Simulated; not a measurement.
Single-point calculation, with input and output: WP$_{2}$

The run: single-point calculation of WP$_{2}$ (C2/m, 6 atoms in the cell). Method and program: DFT LDA, scalar-relativistic, plane waves, PAW, no spin polarisation.

The structure derives from an entry of the Crystallography Open Database. Figures and captions count atoms from 1; the log counts them from 0 in places.

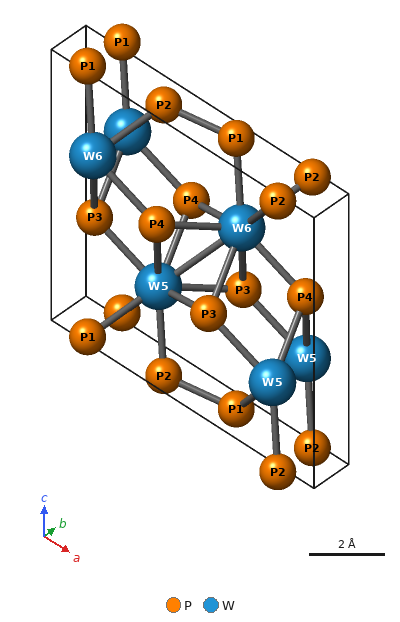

**Figure 1.** The structure (ball-and-stick view of the cell 2 times as large as that of the calculation, set on its symmetry axes, seen slightly off an axis; atoms are numbered from 1 in the order of the input).

The input:
```yaml
crystal:
  lattice:
    - [0.0, -3.168, 0.0]
    - [-4.25, -1.584, 0.0]
    - [-0.5886594961, -1.584, -6.5065921737]
  atoms:
    - { symbol: P, position: [0.138, 0.7481, 0.9759] }
    - { symbol: P, position: [0.862, 0.2519, 0.0241] }
    - { symbol: P, position: [0.5988, 0.1992, 0.6032] }
    - { symbol: P, position: [0.4012, 0.8008, 0.3968] }
    - { symbol: W, position: [0.8418, 0.6099, 0.7065] }
    - { symbol: W, position: [0.1582, 0.3901, 0.2935] }
basis:
  ecutwfc: 420
  fft_grid_basis: typed
kpoints:
  mp_grid: { grid: [12, 12, 12] }
hamiltonian:
  xc: lda
  pseudopotentials: { kind: paw }
scf:
  occupations: { method: gaussian, width: 0.05 }
output:
  forces: true
  stress: true
  eigenvalues: true
  bader: true
  write_density: true
  volumetric_format: npy
```

Command:
```bash
dft run input.yaml --threads 2 --pin off --max-ram 4096MiB --backend cpu --events-out ev --progress --plain --runs-dir out
```

Output:
```
Engine: dft, x86_64-unknown-linux-gnu
Pseudopotentials: kind: paw
Pseudopotential: P, paw, valence charge 5, recommended cutoff 420 eV (normal), P.paw
Pseudopotential: W, paw, valence charge 14, recommended cutoff 420 eV (normal), W.paw
Functional definition: SPW92
  exchange = slater_x
  correlation = pw_c
Crystal: 6 atoms, lattice volume = 87.605 Å³
Basis set: ecut = 420 eV, 1737 PW (Γ)
Bands: 30, of which v1, the nominal top of the filled ones, is band 24 counted from 1 (23 counted from 0)
Symmetry: 4 space group operations
Space group: C2/m (ITA 12), of the structure as read, at distance tolerance 4.4e-5 Å
k-points: 476 of 1728
Non-local potential: P, projectors of the file, l = 0: 2, l = 1: 2, l = 2: 2
Non-local potential: W, projectors of the file, l = 0: 3, l = 1: 2, l = 2: 2, l = 3: 1
PAW form: soft (Blöchl's): semilocal exchange-correlation on the pseudo side does not see the compensation charge
PAW frozen core: P, regenerated for the run's functional, and the local potential with it (the file was generated under x = pbe(κ = 0.804, μ = 0.2195149727645171), c = pbe(β = 0.06672455060314922))
PAW frozen core: W, regenerated for the run's functional, and the local potential with it (the file was generated under x = pbe(κ = 0.804, μ = 0.2195149727645171), c = pbe(β = 0.06672455060314922))
PAW one-centre angular grid: P, 110 points (default); XC on 64 Gauss nodes
PAW one-centre angular grid: W, 590 points (default); XC on 64 Gauss nodes
Initial density: superposition of atomic densities (neutral atoms: chi_scale 0, normalization atom), corrected by the library's trained network
Initial wavefunctions: pseudopotential atomic-orbital guess
Functional: x = slater, c = lda
SCF iter   1: F=—  HF=-23166.527540 eV  |F-HF|=—  |Δ(HF+E_count)|=         —  Δρ=1.17e-2  dr2=1.70e-1  ethr=1.77e-3  ⟨swp⟩=6.3  Hψ=70449  notcnv=0  defer=9
preconditioner: auto → Kerker (q_TF=auto, 2.468 Å⁻¹)  [metal: Δε(μ)=0.019 eV  Ē_g=7.918 eV  σ=0.050 eV  W_gap=0.22  n_scr=20 (ndim 8)  ℏωp=22.4 eV  f_vac=0.000  D(μ)=1.20/eV (n_scr^D=4)]
SCF iter   2: F=—  HF=-23166.496794 eV  |F-HF|=—  |Δ(HF+E_count)|=   3.07e-2  Δρ=4.73e-3  dr2=1.25e-2  ethr=3.54e-4  ⟨swp⟩=2.0  Hψ=20672  notcnv=0  defer=702
SCF iter   3: F=—  HF=-23166.494714 eV  |F-HF|=—  |Δ(HF+E_count)|=   2.08e-3  Δρ=1.87e-3  dr2=1.67e-3  ethr=2.60e-5  ⟨swp⟩=2.6  Hψ=19386  notcnv=0  defer=702
SCF iter   4: F=—  HF=-23166.494445 eV  |F-HF|=—  |Δ(HF+E_count)|=   2.69e-4  Δρ=1.55e-4  dr2=1.59e-5  ethr=3.49e-6  ⟨swp⟩=2.3  Hψ=20119  notcnv=0  defer=702
SCF iter   5: F=—  HF=-23166.494441 eV  |F-HF|=—  |Δ(HF+E_count)|=   3.96e-6  Δρ=3.25e-5  dr2=6.69e-7  ethr=3.31e-8  ⟨swp⟩=2.3  Hψ=22845  notcnv=0  defer=702
SCF iter   6: F=-23166.494441 eV  HF=-23166.494441 eV  |F-HF|=1.02e-8  |Δ(HF+E_count)|=   8.76e-8  Δρ=5.53e-6  dr2=3.05e-8  ethr=2.08e-10  ⟨swp⟩=10.0  Hψ=68691  notcnv=0
SCF 1 converged in 6 iterations: F = -23166.494441 eV  dr2 = 3.05e-8
  greatest PAW one-centre occupation: 1.000 electrons in one spin orbital (limit 2), on the W atom at site 5 (counted from 0), in its partial waves of l = 0
```

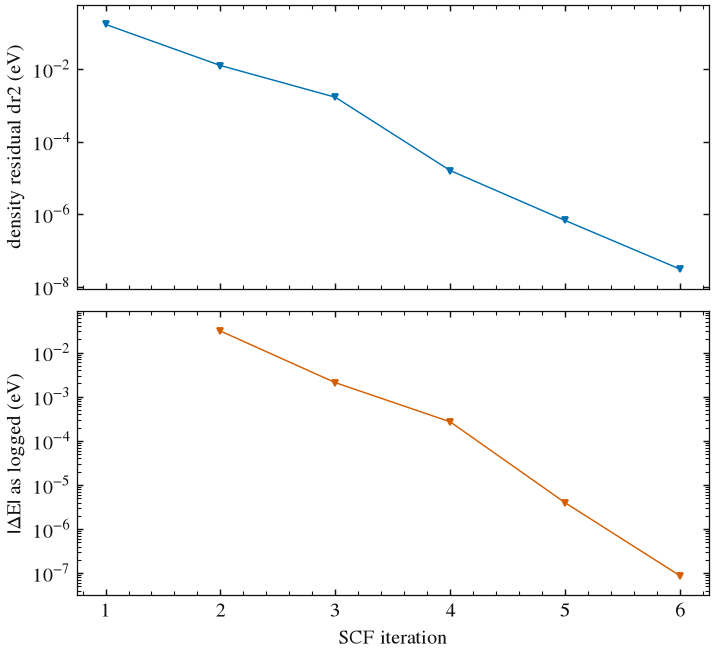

**Figure 2.** Convergence of the self-consistent field: density residual dr2 and size of the energy change against the SCF iteration. The residual falls at every step.

```
SCF converged after 6 iterations
Free energy (F): -23166.494441 eV
Harris-Foulkes:  -23166.494441 eV  (|F-HF|=1.02e-8)
Internal energy: -23166.492644 eV  (E = F + TS)
E sigma→0 (E₀):  -23166.493543 eV
Entropy (-TS):   -0.001797 eV (-0.300 meV/atom)
Fermi energy:    15.451764 eV
--- Per-component energies (eV) ---
  E_band       = -203.952591
  E_kinetic    = 1199.331568
  E_local      = -2158.996512  (includes V_loc(G=0)·N_el)
  E_nonlocal   = 151.363634
  E_hartree    = 814.986340
  E_xc         = -782.065644
  E_vxc        = -730.899984  (∫ρ·V_xc dr)
  E_paw        = -18780.060153  (= ΣΔE_a)
  E_vpaw       = -294.721490  (= ΣTr[D̂ρ^β])
  E_aug_tail   = -0.000110  (compensation charges beyond the density's cutoff)
  E_ewald      = -3612.087480
  E_core_change = 1.035712  (= ΣΔE_core)
  E_smearing   = -0.001797  (= −TS)
  E_closure    = 0.000000  (closes the sum)
  Σ components = -23166.494441   (vs F -23166.494441, Δ=0.00e0)
--- Forces (eV/Å), atoms counted from 1 ---
  atom   1  P      0.12956816    -0.00000000     0.10773940
  atom   2  P     -0.12956816     0.00000000    -0.10773940
  atom   3  P     -0.03584224    -0.00000000     0.15973664
  atom   4  P      0.03584224     0.00000000    -0.15973664
  atom   5  W      0.04000683    -0.00000000     0.00550940
  atom   6  W     -0.04000683     0.00000000    -0.00550940
  max |Σ_I F_I| component: 0.00e0 eV/Å
--- Stress (GPa, compression-positive) ---
       -5.981165       0.000000       0.113292
        0.000000      -5.211026       0.000000
        0.113292       0.000000      -5.513010
  P = ⅓ Tr σ = -5.5684 GPa (-55.684 kbar)
--- Band table (eV; the first three rows and the last of 476) ---
  k-point 0: bands = ["-58.6714", "-58.6582", "-23.1627", "-22.9351", "-22.9295", "-22.9096", "-22.9042", "-22.8900", "0.0768", "2.4289", "4.5945", "6.9444", "7.7233", "8.8341", "9.0726", "11.7070", "11.9200", "11.9200", "12.1834", "12.4867", "13.1609", "13.3225", "13.7634", "15.1455", "15.8950", "16.5015", "17.2385", "18.4168", "19.0699", "19.3997"]
  k-point 1: bands = ["-58.6714", "-58.6582", "-23.1619", "-22.9356", "-22.9296", "-22.9095", "-22.9041", "-22.8904", "0.1010", "2.3514", "4.6550", "6.9401", "7.7356", "8.8664", "9.0981", "11.5932", "11.7937", "12.0346", "12.1376", "12.5444", "13.1486", "13.3736", "13.6916", "15.1967", "15.9595", "16.4085", "17.2752", "18.4860", "19.0262", "19.4062"]
  k-point 2: bands = ["-58.6713", "-58.6582", "-23.1599", "-22.9370", "-22.9298", "-22.9093", "-22.9039", "-22.8913", "0.1728", "2.1499", "4.8021", "6.9281", "7.7837", "8.9418", "9.1767", "11.2973", "11.7097", "12.0605", "12.0884", "12.6246", "13.1606", "13.4708", "13.5243", "15.2920", "16.1365", "16.2299", "17.3681", "18.5915", "18.8950", "19.4216"]
  k-point 475: bands = ["-58.6621", "-58.6492", "-23.1809", "-23.1431", "-23.1203", "-22.9177", "-22.8835", "-22.8669", "2.9740", "3.6582", "4.8929", "5.2618", "7.5615", "8.3351", "9.2852", "10.2941", "11.0747", "11.2091", "11.6331", "11.9178", "12.1179", "12.5600", "13.2293", "14.9739", "16.5375", "16.8287", "17.6742", "17.7325", "18.3980", "18.5974"]
--- Bader charges: 6 sites ---
  site symbol  charge [e]  shift [e]
     0      P     -0.3240     0.0019
     1      P     -0.3240     0.0019
     2      P     -0.5227     0.0016
     3      P     -0.5227     0.0016
     4      W      0.8467     0.0035
     5      W      0.8467     0.0035
  estimated error of the sums over rays = 7.9e-4 e
```

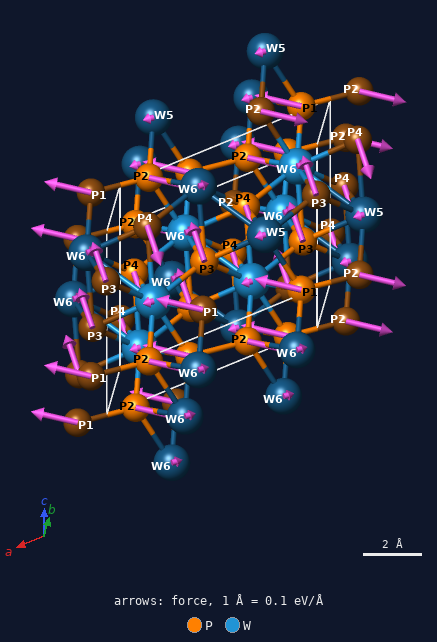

**Figure 3.** Forces on the atoms as pink arrows (ball-and-stick view of the cell 2 times as large as that of the calculation, set on its symmetry axes, seen at an oblique angle; neighbours outside the cell are drawn fainter; atoms are numbered from 1 in the order of the input). The largest act on P1, P2 (0.17 eV/Å); P3, P4 (0.16 eV/Å). The geometry is not a stationary point of this energy.

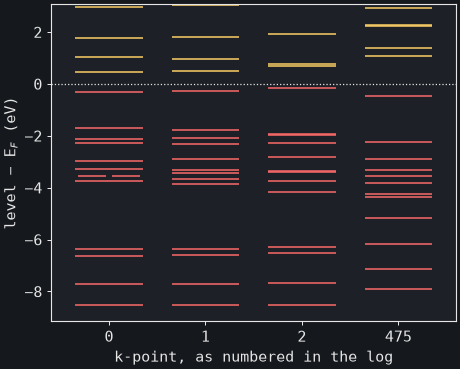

**Figure 4.** Kohn–Sham levels near the Fermi level (dotted) at the few k-points that the log prints; levels within 0.02 eV of each other stand side by side. The system is metallic on the full mesh.

Key numbers:

- outcome: converged
- space group (tolerance 0.01 Å): C2/m (12)
- electrons treated: 48
- free energy: −23166.4944 eV
- Fermi energy: 15.452 eV
- gap on the k-point mesh: none (metallic)
- pressure: −5.57 GPa
- largest force (length of the vector): 0.169 eV/Å
- hardware: 2 threads of Intel Xeon @ 2.70GHz, 189 GiB of memory available, shared host
- wall time: 77 s (CPU time 2.5 min)
- peak memory: 1 GiB

Remarks:

Spin–orbit coupling is left out, which matters for W. The cell is under a tension of 5.6 GPa at this level, so it is not at its equilibrium volume.
